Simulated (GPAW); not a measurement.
# Dielectric function and optical constants of TiO2 (Rutile)

Aim: the dielectric function of TiO2 (Rutile), and the optical constants that follow from it.

Main program and level: GPAW 26.7.0; DFT, PBE, plane-wave PAW (GPAW data sets), scalar-relativistic, RPA, optical limit.

### Step 1. The starting structure

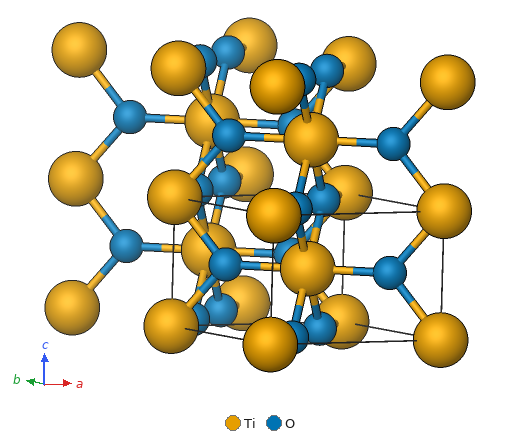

The cell as given, slightly off an axis (titanium orange, oxygen blue). 1×2×2 cells are drawn. Some periodic images of atoms are drawn too.

As a file:

```cif
data_structure
_symmetry_space_group_name_H-M 'P 1'
_symmetry_Int_Tables_number 1
_cell_length_a 4.5004
_cell_length_b 4.5004
_cell_length_c 2.9574
_cell_angle_alpha 90.000
_cell_angle_beta 90.000
_cell_angle_gamma 90.000
_cell_volume 59.90
loop_
_atom_site_label
_atom_site_type_symbol
_atom_site_fract_x
_atom_site_fract_y
_atom_site_fract_z
_atom_site_occupancy
Ti1 Ti 0.50000 0.50000 0.50000 1
Ti2 Ti 0.00000 0.00000 0.00000 1
O3 O 0.80496 0.19504 0.50000 1
O4 O 0.69504 0.69504 0.00000 1
O5 O 0.19504 0.80496 0.50000 1
O6 O 0.30496 0.30496 0.00000 1
```

### Step 2. Ground state

First the ground state: is it a metal or has it a gap?

This step: DFT, PBE, plane-wave PAW (GPAW data sets), scalar-relativistic, ground state (GPAW 26.7.0).

gs.py

```python
from ase import Atoms
from ase.dft.bandgap import bandgap
from gpaw import GPAW, PW, FermiDirac

atoms = Atoms(['Ti', 'Ti', 'O', 'O', 'O', 'O'],
              cell=[[4.500356000000, 0.000000000000, 0.000000000000],
                    [0.000000000000, 4.500356000000, 0.000000000000],
                    [0.000000000000, 0.000000000000, 2.957400000000]],
              scaled_positions=[[0.500000000000, 0.500000000000, 0.500000000000],
                                [0.000000000000, 0.000000000000, 0.000000000000],
                                [0.804960000000, 0.195040000000, 0.500000000000],
                                [0.695040000000, 0.695040000000, 0.000000000000],
                                [0.195040000000, 0.804960000000, 0.500000000000],
                                [0.304960000000, 0.304960000000, 0.000000000000]],
              pbc=[True, True, True])
atoms.calc = GPAW(mode=PW(550), xc='PBE', kpts={'size': (5, 5, 8), 'gamma': True},
                  occupations=FermiDirac(0.05), maxiter=150, txt='gs.txt')
print('energy (eV)', atoms.get_potential_energy())
print('Fermi level (eV)', atoms.calc.get_fermi_level())
print('valence electrons', atoms.calc.get_number_of_electrons())
print('gap (eV)', bandgap(atoms.calc, output=None)[0])
print('direct gap (eV)', bandgap(atoms.calc, direct=True, output=None)[0])
atoms.calc.write('gs.gpw')
```

Started as:

```bash
OMP_NUM_THREADS=1 python gs.py
```

Numbers of over 12 decimals in the logs are rounded to 6 here.

What it wrote:

```text
__  _  _
 | _ |_)|_||  |
 |__||  | ||/\| - 26.7.0

Versions:
  Python: 3.12.14
  ASE:    3.29.0
  Numpy:  2.5.5
  Scipy:  1.18.1
  Libxc:  7.0.0

Input parameters:
  mode=PW(ecut=550.0),
  kpts=MonkhorstPack(size=(5, 5, 8), gamma=True),
  maxiter=150,
  occupations=Occupations(name='fermi-dirac', width=0.05, fixmagmom=False),
  xc=XC(name='PBE')

Diagonalizing LCAO Hamiltonian
Converting LCAO to pw mode
    .----------.
   /|          |
  / |          |
 *  | O Ti     |
 |  .-----O----.
 | /       O  /
 |/  O       /
 Ti---------*

Atoms  # Å, Bohr magnetons
|   | symbol |        x |        y |        z |    initial magnetic moments |
| 0 |     Ti | 2.250178 | 2.250178 | 1.478700 | ( 0.0000,  0.0000,  0.0000) |
| 1 |     Ti | 0.000000 | 0.000000 | 0.000000 | ( 0.0000,  0.0000,  0.0000) |
| 2 |      O | 3.622607 | 0.877749 | 1.478700 | ( 0.0000,  0.0000,  0.0000) |
| 3 |      O | 3.127927 | 3.127927 | 0.000000 | ( 0.0000,  0.0000,  0.0000) |
| 4 |      O | 0.877749 | 3.622607 | 1.478700 | ( 0.0000,  0.0000,  0.0000) |
| 5 |      O | 1.372429 | 1.372429 | 0.000000 | ( 0.0000,  0.0000,  0.0000) |

Unit cell  # Å
| periodic |        x |        y |        z |  lengths |    angles |
|      yes | 4.500356 | 0.000000 | 0.000000 | 4.500356 | 90.000000 |
|      yes | 0.000000 | 4.500356 | 0.000000 | 4.500356 | 90.000000 |
|      yes | 0.000000 | 0.000000 | 2.957400 | 2.957400 | 90.000000 |

Number of symmetries: 8
Symmetry operations  # r_c * U_cc + t_c -> r_c
|   | kind |            matrix            |
| 0 |  E   |  1, 0, 0,  0, 1, 0,  0, 0, 1 |
| 1 |  σ   |  1, 0, 0,  0, 1, 0,  0, 0,-1 |
| 2 |  σ   |  0, 1, 0,  1, 0, 0,  0, 0, 1 |
| 3 |  C2  |  0, 1, 0,  1, 0, 0,  0, 0,-1 |
| 4 |  σ   |  0,-1, 0, -1, 0, 0,  0, 0, 1 |
| 5 |  C2  |  0,-1, 0, -1, 0, 0,  0, 0,-1 |
| 6 |  C2  | -1, 0, 0,  0,-1, 0,  0, 0, 1 |
| 7 |  i   | -1, 0, 0,  0,-1, 0,  0, 0,-1 |

BZ-sampling:
  Number of BZ points: 200
  Number of IBZ points: 45

  Monkhorst-Pack size: [5, 5, 8]
  Monkhorst-Pack shift: [0.0, 0.0, 0.0625]

K-points  # in reciprocal-cell coordinates
|     |                                coordinates |     weight |
|   0 | (  0.00000000,   0.00000000,   0.00000000) | 0.00500000 |
|   1 | (  0.00000000,   0.00000000,   0.12500000) | 0.01000000 |
|   2 | (  0.00000000,   0.00000000,   0.25000000) | 0.01000000 |
|   3 | (  0.00000000,   0.00000000,   0.37500000) | 0.01000000 |
|   4 | (  0.00000000,   0.00000000,   0.50000000) | 0.00500000 |
|   5 | (  0.20000000,  -0.20000000,   0.00000000) | 0.01000000 |
|   6 | (  0.20000000,  -0.20000000,   0.12500000) | 0.02000000 |
|   7 | (  0.20000000,  -0.20000000,   0.25000000) | 0.02000000 |
|   8 | (  0.20000000,  -0.20000000,   0.37500000) | 0.02000000 |
|   9 | (  0.20000000,  -0.20000000,   0.50000000) | 0.01000000 |
| ... |                                            |            |
|  44 | (  0.40000000,   0.40000000,   0.50000000) | 0.01000000 |

Plane wave coefficients: 1772
Cutoff: 550.0 eV

Spin-components: 1 (collinear spins)
Bands:           33
Projectors:      32
Spin-degeneracy: 2
Datatype:        complex128

Parallelization:
  kpt:    1
  domain: 1
  band:   1

Density:
  Valence electrons: 48.0
  Components: 1
  Grid points: [25 25 16]
  Charge: 0.0  # |e|

Potential:
  Grid points: [25 25 16]

species:
  Ti:
    name:    Titanium
    id:
    Z:       22.0
    valence: 12
    core:    10
    charge:  0.0  # [|e|]
    compensation charges:
      type: gauss
      rc: 0.38  # [Å]
      lmax: 2
    cutoffs:
      filter: 2.23  # [Å]
      core: 1.02  # [Å]
    projectors
    | kind |    occ | energy [eV] | rcut [Å] |
    |   3s |  2.000 |     -62.623 |    1.270 |
    |   4s |  2.000 |      -4.466 |    1.270 |
    |   3p |  6.000 |     -38.862 |    1.058 |
    |   4p |  0.000 |      -1.466 |    1.058 |
    |   3d |  2.000 |      -4.258 |    1.058 |
    |    d |        |      22.953 |    1.058 |

    Using partial waves for Ti as LCAO basis

  O:
    name:    Oxygen
    id:
    Z:       8.0
    valence: 6
    core:    2
    charge:  0.0  # [|e|]
    compensation charges:
      type: gauss
      rc: 0.21  # [Å]
      lmax: 2
    cutoffs:
      filter: 1.17  # [Å]
      core: 0.83  # [Å]
    projectors
    | kind |    occ | energy [eV] | rcut [Å] |
    |   2s |  2.000 |     -23.961 |    0.688 |
    |   2p |  4.000 |      -9.029 |    0.598 |
    |    s |        |       3.251 |    0.688 |
    |    p |        |      18.182 |    0.598 |
    |    d |        |       0.000 |    0.619 |

    Using partial waves for O as LCAO basis

Reference energy: -54611.437768  # eV

eigensolver:
  PPCG
  Converge bands: occupied
  niter=2

density mixing:
  MSR1-Mixer
  Pratt-step length: 0.05
  Maximum mixing coefficient: 0.75
  Old densities: 10
  SVD Regularization: 0.005
  Good broyden scale: 1.0
  Trust region scale: 1.0
  Backstep threshold: 4.0
  History deletion threshold: 6.0
  Fourier metric: weight=20.0, sigma=0.015

occupation numbers:
  Fermi-Dirac:
    width: 0.0500  # eV

poisson solver:
  ecut: 4400.0  # eV

xc functional:
  name: PBE with 2 nearest neighbor stencil

convergence criteria:
- Maximum [total energy] change in last 3 cyles: 0.0005 eV / valence electron
- Maximum integral of absolute [dens]ity change: 0.0001 electrons / valence electron
- Maximum integral of absolute [eigenst]ate change: 4e-08 eV^2 / valence electron
maximum number of iterations: 150

SCF iterations
|iter     |      energy | eigst |  dens |
|iter:   1||  -60.222592 | -0.28 |       |
|iter:   2||  -57.308231 | -1.49 | -0.79 |
|iter:   3||  -51.705478 | +0.12 | -0.85 |
|iter:   4||  -51.214325 | -0.98 | -1.32 |
|iter:   5||  -51.190996 | -1.90 | -1.60 |
|iter:   6||  -51.186526 | -3.20 | -2.03 |
|iter:   7||  -51.186249c| -3.95 | -2.81 |
|iter:   8||  -51.186245c| -4.86 | -3.27 |
|iter:   9||  -51.186216c| -5.49 | -3.44 |
|iter:  10||  -51.186218c| -6.49 | -4.12c|
|iter:  11||  -51.186218c| -7.32 | -4.40c|
|iter:  12||  -51.186218c| -7.77c| -4.99c|

Converged in 12 steps
SCF loop duration: 45.746 s (3.812 s/step)
Energy contributions relative to reference atoms: (reference = -54611.437768)

Energy contributions:
  Kinetic:          67.550163
  Coulomb:         -73.252803
  Zero:              0.714253
  External:          0.000000
  Xc:              -46.197831
  Entropy:          -0.000000
  Spinorbit:         0.000000
  ----------------------------
  Free energy:     -51.186218
  Extrapolated:    -51.186218

dipole moment: (-14.510149, -14.510149, -26.137591)  # |e|*Ang

Fermi level: 7.087
Eigenvalues  # (at kpt = [0.000, 0.000, 0.000])
| band index |      eig [eV] | occ [0-2] |
|          0 |       -50.594 |     2.000 |
|        ... |               |           |
|         16 |         2.118 |     2.000 |
|         17 |         3.577 |     2.000 |
|         18 |         3.577 |     2.000 |
|         19 |         4.010 |     2.000 |
|         20 |         5.391 |     2.000 |
|         21 |         5.731 |     2.000 |
|         22 |         5.732 |     2.000 |
|         23 |         6.180 |     2.000 |
|         24 |         8.155 |     0.000 |
|         25 |         8.522 |     0.000 |
|         26 |         8.644 |     0.000 |
|         27 |         8.748 |     0.000 |
|         28 |         8.748 |     0.000 |
|         29 |        10.909 |     0.000 |
|         30 |        10.983 |     0.000 |
|         31 |        13.117 |     0.000 |
|         32 |        14.361 |     0.000 |

Gap: 1.976 eV
Transition (v -> c):
  (s=0, k=0, n=23, [0.00, 0.00, 0.00]) -> (s=0, k=0, n=24, [0.00, 0.00, 0.00])
No difference between direct/indirect transitions

--- standard output ---
energy (eV) -51.186218
Fermi level (eV) 7.087111
valence electrons 48.0
gap (eV) 1.975707
direct gap (eV) 1.975707
```

Elapsed: 52 s, on 1 thread of Arm Neoverse V1, shared host; peak memory 0.2 GiB.

Numbers from this step:

```
energy                 : -51.1862 eV
Fermi energy           : 7.087 eV
gap on the k-mesh      : 1.976 eV
direct gap on the mesh : 1.976 eV
electrons              : 48
```

There is a gap, 1.98 eV on this mesh (points off the mesh can give less), so no carriers' term is needed.

### Step 3. Bands for the response

The response needs many more empty bands than the density does.

This step: DFT, PBE, plane-wave PAW (GPAW data sets), scalar-relativistic, bands at fixed density (GPAW 26.7.0).

nscf.py

```python
from ase.dft.bandgap import bandgap
from gpaw import GPAW, FermiDirac

calc = GPAW('gs.gpw').fixed_density(kpts={'size': (6, 6, 10), 'gamma': True}, nbands=64, convergence={'bands': 58},
                                    occupations=FermiDirac(0.001), txt='nscf.txt')
print('gap (eV)', bandgap(calc, output=None)[0])
print('direct gap (eV)', bandgap(calc, direct=True, output=None)[0])
print('top band over the Fermi level (eV)', min(calc.get_eigenvalues(kpt=k)[57] for k in range(len(calc.get_ibz_k_points()))) - calc.get_fermi_level())
calc.write('full.gpw', mode='all')
```

Started as:

```bash
OMP_NUM_THREADS=1 python nscf.py
```

What it wrote:

```text
Diagonalizing LCAO Hamiltonian
Converting LCAO to pw mode
convergence criteria:
- Maximum integral of absolute [eigenst]ate change: 4e-08 eV^2 / valence electron
maximum number of iterations: 150

SCF iterations
|iter     |      energy | eigst |  dens |
|iter:   1||             | +2.88 |       |
|iter:   2||             | +1.70 |       |
|iter:   3||             | +0.34 |       |
|iter:   4||             | -0.88 |       |
|iter:   5||             | -1.90 |       |
|iter:   6||             | -2.86 |       |
|iter:   7||             | -3.78 |       |
|iter:   8||             | -4.69 |       |
|iter:   9||             | -5.58 |       |
|iter:  10||             | -6.47 |       |
|iter:  11||             | -7.25 |       |
|iter:  12||             | -7.87c|       |
SCF steps: 12
  __  _  _
 | _ |_)|_||  |
 |__||  | ||/\| - 26.7.0

Versions:
  Python: 3.12.14
  ASE:    3.29.0
  Numpy:  2.5.5
  Scipy:  1.18.1
  Libxc:  7.0.0

Input parameters:
  mode=PW(ecut=550.0),
  convergence={'bands': 58},
  gpts=array([25, 25, 16]),
  kpts=MonkhorstPack(size=(6, 6, 10), gamma=True),
  maxiter=150,
  nbands=64,
  occupations=Occupations(name='fermi-dirac', width=0.001, fixmagmom=False),
  parallel={},
  xc=XC(name='PBE')

--- standard output ---
gap (eV) 1.975707
direct gap (eV) 1.975707
top band over the Fermi level (eV) 29.627680
```

Run time: 2.5 min. Hardware: 1 thread; peak memory 0.34 GiB.

### Step 4. Spectrum

The spectrum is a sum over vertical transitions between filled and empty bands at the fixed density, so many empty bands are needed.

This step: DFT, PBE, plane-wave PAW (GPAW data sets), scalar-relativistic, RPA, optical limit (GPAW 26.7.0).

df.py

```python
from gpaw.response.df import DielectricFunction

df = DielectricFunction('full.gpw', frequencies={'type': 'nonlinear', 'domega0': 0.03, 'omega2': 8},
                        ecut=50,
                        eta=0.12,
                        nbands=58,
                        txt='df.txt')
for direction in ['x', 'z']:
    df.get_dielectric_function(xc='RPA', direction=direction, filename=f'df_{direction}.csv')
```

Started as:

```bash
OMP_NUM_THREADS=1 python df.py
```

What it wrote:

```text
Using integrator: PointIntegrator
NonLinearFrequencyDescriptor(from 0.000 to 90.926 eV, 532 points)
Nonperiodic BCs:  [False False False]
Using integrator: PointIntegrator
NonLinearFrequencyDescriptor(from 0.000 to 90.926 eV, 532 points)
Nonperiodic BCs:  [False False False]

Calculating chi0 body with:
    Ground state adapter containing:
    Number of spins: 1
    Number of kpoints: 360
    Number of irreducible kpoints: 78
    Number of completely occupied states: 24
    Number of partially occupied states: 24

    Linear response parametrization:
    q_c: [0.0, 0.0, 0.0]
    Number of frequency points: 532
    Planewave cutoff: 50.0
    Number of bands: 58
    Number of planewaves: 47
    Broadening (eta): 0.12

Integrating chi0 body.

Symmetries of q_c:
    Direct symmetries (Uq -> q): 8
    Indirect symmetries (TUq -> q): 0
In total 8 allowed symmetries.

78 groups of equivalent kpoints. 78.333333% reduction.

Integral kind: spectral function

Calculating chi0 optical extensions with:
    Ground state adapter containing:
    Number of spins: 1
    Number of kpoints: 360
    Number of irreducible kpoints: 78
    Number of completely occupied states: 24
    Number of partially occupied states: 24

    Linear response parametrization:
    Number of frequency points: 532
    Planewave cutoff: 50.0
    Number of bands: 58
    Number of planewaves: 47
    Broadening (eta): 0.12
Integrating chi0 head and wings.

Symmetries of q_c:
    Direct symmetries (Uq -> q): 8
    Indirect symmetries (TUq -> q): 0
In total 8 allowed symmetries.

78 groups of equivalent kpoints. 78.333333% reduction.

Integral kind: spectral function wings
```

Run time: 27 s. Hardware: 1 thread; peak memory 0.29 GiB.

Read-outs, printed or worked out from the files:

```
electronic dielectric constant ε∞, mean over x, y and z (by symmetry where fewer were run) : 6.926
```

Some rows of df_x.csv (energy; Re and Im without local fields; Re and Im with them):

```text
0.000000, 6.731308, -0.000000, 6.572760, -0.000000
0.429336, 6.780729, 0.028129, 6.620204, 0.026996
0.878195, 6.947568, 0.063033, 6.780205, 0.060395
1.347938, 7.287461, 0.115970, 7.105380, 0.110748
1.840057, 7.943712, 0.222234, 7.730187, 0.210790
2.356191, 9.346771, 0.622306, 9.057033, 0.579643
2.898142, 12.448324, 3.935155, 12.013166, 3.610828
3.467895, 7.307409, 8.153085, 7.371099, 7.527660
4.067647, 4.724979, 8.191616, 5.094540, 8.024811
4.699832, 2.308721, 7.622190, 2.583786, 7.768853
5.367152, 0.623100, 4.261198, 0.572379, 4.565438
6.072622, 2.108658, 3.081484, 1.877926, 3.271709
6.819608, 2.922074, 4.267772, 2.646490, 4.047271
7.611886, 1.740116, 5.816157, 1.714398, 5.451594
8.453705, -1.011259, 4.524976, -0.604310, 4.341257
9.349861, -0.910521, 1.864180, -0.975184, 2.018066
10.305790, 0.085230, 1.423675, -0.009487, 1.686873
11.327680, 0.695003, 1.027194, 0.462633, 1.187009
12.422601, 1.080351, 1.403447, 0.739920, 1.268160
13.598673, 0.657880, 1.757959, 0.487008, 1.616826
```

Sum at mesh points, not converged in k; values under the direct gap are tails of Lorentzian lines. Table of Im ε by photon energy; read off at these points:

| photon energy (eV) | E ∥ x | E ∥ z |
| --- | --- | --- |
| 0.00 | 0 | 0 |
| 0.50 | 0.0317 | 0.0377 |
| 1.00 | 0.0714 | 0.0849 |
| 1.50 | 0.134 | 0.159 |
| 2.00 | 0.271 | 0.322 |
| 2.50 | 0.823 | 1.11 |
| 3.00 | 5.65 | 6.65 |
| 3.14 | 7.86 | 8.48 |
| 3.50 | 7.54 | 7.49 |
| 3.94 | 7.53 | 11.0 |
| 4.00 | 7.83 | 10.7 |
| 4.07 | 8.02 | 9.95 |
| 4.50 | 7.34 | 6.92 |
| 5.00 | 6.02 | 6.09 |
| 5.50 | 4.04 | 3.95 |
| 6.00 | 3.25 | 4.52 |
| 6.50 | 3.27 | 5.09 |
| 7.00 | 3.68 | 5.55 |
| 7.50 | 5.55 | 9.25 |
| 7.73 | 5.43 | 12.7 |
| 7.91 | 5.90 | 11.0 |
| 8.00 | 5.47 | 9.52 |
| 8.50 | 4.38 | 6.44 |
| 9.00 | 3.17 | 5.12 |
| 9.50 | 1.84 | 3.08 |
| 10.00 | 1.64 | 2.06 |
| 10.50 | 1.52 | 1.49 |
| 11.00 | 1.31 | 1.06 |
| 11.50 | 1.21 | 0.793 |
| 12.00 | 1.30 | 0.613 |
| 12.50 | 1.23 | 0.617 |
| 13.00 | 1.30 | 0.830 |
| 13.43 | 1.81 | 0.836 |
| 13.50 | 1.72 | 0.806 |

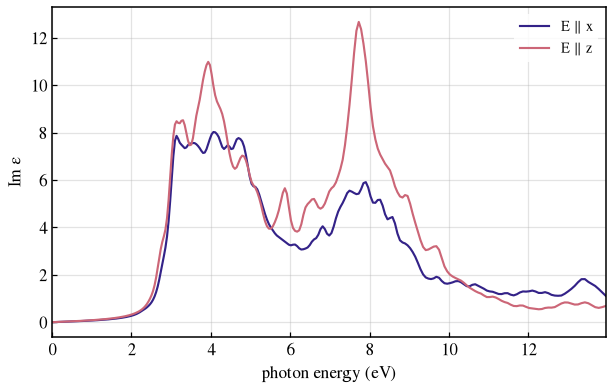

Im ε, plotted against photon energy.

Sum at mesh points, not converged in k. The reflectivity at normal incidence by photon energy; read off at these points:

| photon energy (eV) | E ∥ x (%) | E ∥ z (%) |
| --- | --- | --- |
| 0.0 | 19.3 | 21.9 |
| 1.0 | 20.0 | 22.7 |
| 2.0 | 22.9 | 25.8 |
| 3.0 | 33.8 | 36.1 |
| 4.0 | 31.6 | 37.7 |
| 4.8 | 33.7 | 30.6 |
| 5.0 | 31.2 | 28.9 |
| 6.0 | 17.5 | 22.4 |
| 7.0 | 18.7 | 25.7 |
| 8.0 | 31.7 | 48.2 |
| 8.7 | 36.0 | 46.0 |
| 9.0 | 34.1 | 48.4 |
| 9.2 | 36.1 | 51.9 |
| 10.0 | 19.3 | 53.2 |
| 11.0 | 14.0 | 45.3 |
| 12.0 | 8.38 | 28.9 |
| 13.0 | 6.51 | 8.10 |
| 13.7 | 12.8 | 4.60 |

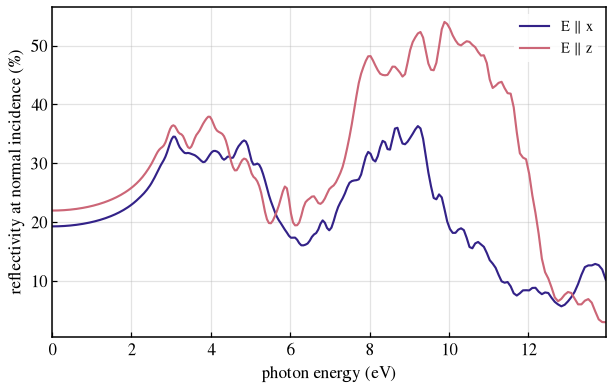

Reflectivity at normal incidence against photon energy.

The loss function −Im 1/ε at q → 0 has structure finer than the step of the table below, so its rows give means over 1 eV, whole bins alone (the curve runs from 0 to 14.0 eV). Peaks (eV: height): E ∥ x 5.7: 0.248, 11.3: 0.763; E ∥ z 12.3: 1.83.

Sum at mesh points, not converged in k; values under the direct gap are tails of Lorentzian lines. The loss function −Im 1/ε at q → 0 by energy loss; means over each step:

| energy loss (eV) | E ∥ x | E ∥ z |
| --- | --- | --- |
| 1 | 0.00156 | 0.00137 |
| 2 | 0.00471 | 0.00409 |
| 3 | 0.0362 | 0.0327 |
| 4 | 0.0900 | 0.0809 |
| 5 | 0.161 | 0.150 |
| 6 | 0.231 | 0.139 |
| 7 | 0.164 | 0.105 |
| 8 | 0.185 | 0.102 |
| 9 | 0.307 | 0.156 |
| 10 | 0.576 | 0.230 |
| 11 | 0.701 | 0.467 |
| 12 | 0.615 | 1.34 |
| 13 | 0.490 | 0.995 |

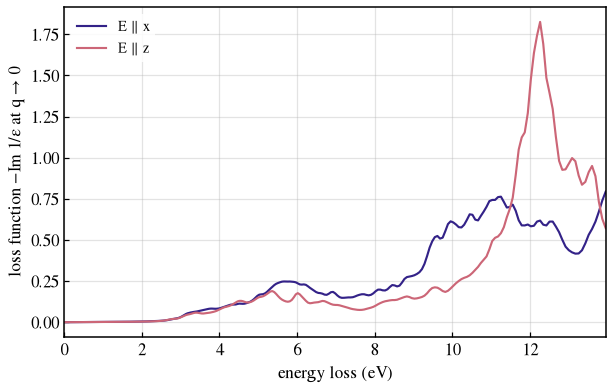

Loss function −Im 1/ε at q → 0 against energy loss.

The Im ε, E ∥ x has structure finer than the step of the table below, so its rows give means over 1 eV, whole bins alone (the curve runs from 0 to 14.0 eV). Peaks (eV: height): without local fields 3.1: 8.40, 7.9: 6.16, 13.3: 2.06; with local fields 4.1: 8.02, 7.9: 5.91.

Sum at mesh points, not converged in k; values under the direct gap are tails of Lorentzian lines. Im ε, E ∥ x against photon energy; means over each step:

| photon energy (eV) | without local fields | with local fields |
| --- | --- | --- |
| 1 | 0.0785 | 0.0750 |
| 2 | 0.360 | 0.338 |
| 3 | 5.29 | 4.92 |
| 4 | 7.73 | 7.53 |
| 5 | 5.97 | 6.20 |
| 6 | 3.20 | 3.38 |
| 7 | 4.42 | 4.20 |
| 8 | 5.53 | 5.26 |
| 9 | 2.90 | 3.07 |
| 10 | 1.55 | 1.72 |
| 11 | 1.22 | 1.36 |
| 12 | 1.24 | 1.25 |
| 13 | 1.58 | 1.39 |

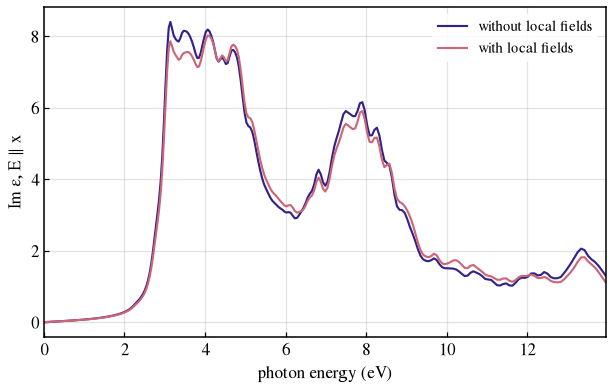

Im ε, E ∥ x, plotted against photon energy.

At chosen wavelengths:

| wavelength (nm) | n x | k x | R (%) x | 1/α x | n z | k z | R (%) z | 1/α z |
| --- | --- | --- | --- | --- | --- | --- | --- | --- |
| 1064 | 2.64 | 0.017 | 20.3 | 5.1 µm | 2.84 | 0.018 | 23.0 | 4.6 µm |
| 450 | 3.37 | 0.333 | 29.8 | 108 nm | 3.60 | 0.444 | 32.6 | 81 nm |
| 405 | 3.54 | 0.996 | 34.5 | 32 nm | 3.72 | 1.062 | 36.4 | 30 nm |
| 365 | 3.04 | 1.217 | 31.7 | 24 nm | 3.18 | 1.239 | 33.1 | 23 nm |
| 308 | 2.74 | 1.446 | 31.9 | 17 nm | 2.82 | 1.851 | 37.4 | 13 nm |
| 248 | 1.86 | 1.624 | 31.2 | 12 nm | 2.04 | 1.495 | 28.9 | 13 nm |
| 193 | 1.81 | 0.869 | 16.3 | 18 nm | 2.30 | 1.072 | 23.6 | 14 nm |

Below the direct gap, k and the depth come from the tails of the Lorentzian lines, not from transitions.

Rows near the edge hang on the gap, which this functional as a rule makes too small, and phonon-assisted absorption is left out.

### Step 5. Outcome

```json
{"electronic dielectric constant ε∞, mean over x, y and z (by symmetry where fewer were run) (RPA)": "6.93"}
```

**Reading.** At this level (PBE, RPA) TiO2 has a mean ε∞ = 6.93 and n = 2.60 at 1550 nm (E ∥ x). On the mesh the gap is 1.98 eV and the least direct gap 1.98 eV. Local fields change the static value along x from 6.73 to 6.57 (-2 %). The static values by axis are 6.57 (x), 7.63 (z). Excitons and phonon-assisted transitions are missing; PBE gaps are as a rule too small, which pulls the onset down and ε∞ up. The atoms keep their fractional positions in the strained cell; they aren't relaxed. In this version of GPAW the matrix elements of the optical limit are incomplete, which can lower ε − 1 by up to a tenth where first-row anions or d states rule, and shift it by more in d metals. The sum runs over mesh points 0.23 Å⁻¹ apart with no interpolation, so peaks are partly noise of the mesh and static values carry its error.

[Machine, clock and banner lines and Python warnings are left out of the logs.]

[Logs are printed without paths, hosts, clocks, repeated set-up lines and the standing remarks that a program may print on its own settings, such as how far it seeks lower states.]

[Hosts, paths, dates, database ids (printed as entryN), source tags and the programs' standing remarks are cut or masked in the printed files.]
